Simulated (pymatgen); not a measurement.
# Reading strain from powder lines: Ca₂AsI

Ca₂AsI, trigonal, space group R3̄m (No. 166), with a = 4.397 Å and c = 22.290 Å. Kinematic patterns for Mo Kα radiation (0.7107 Å), computed for this cell and for copies with all axes scaled by −2.0 % and +0.5 %.

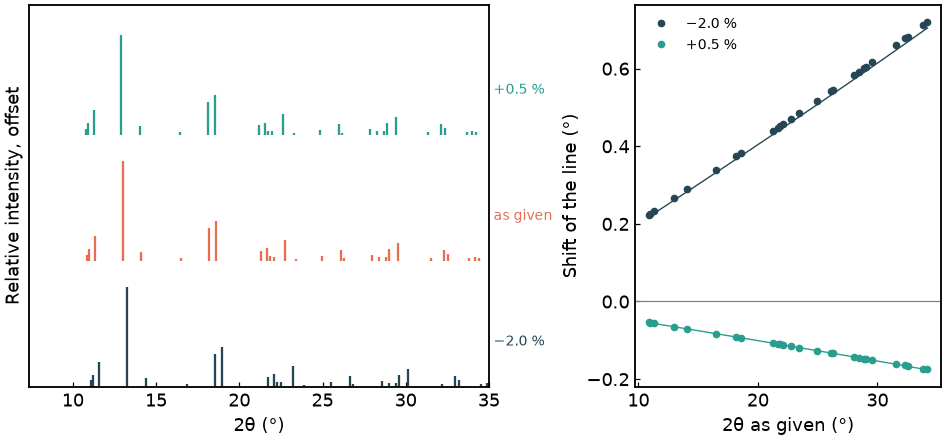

When every axis shrinks by 2.0 %, (101) at 10.87° moves by 0.22° and (2 1 10) at 34.18° by 0.72°. Differentiating Bragg's law gives Δ(2θ) = −2 tan θ · Δd/d (the curves on the right), so the same strain shifts lines at high angles most. That's why lattice constants are best taken from them.

Run times and hardware (pymatgen, X-ray powder pattern, Ca2AsI): 3 runs, 1.3 s each, on 1 thread of Arm Neoverse V2, shared host.
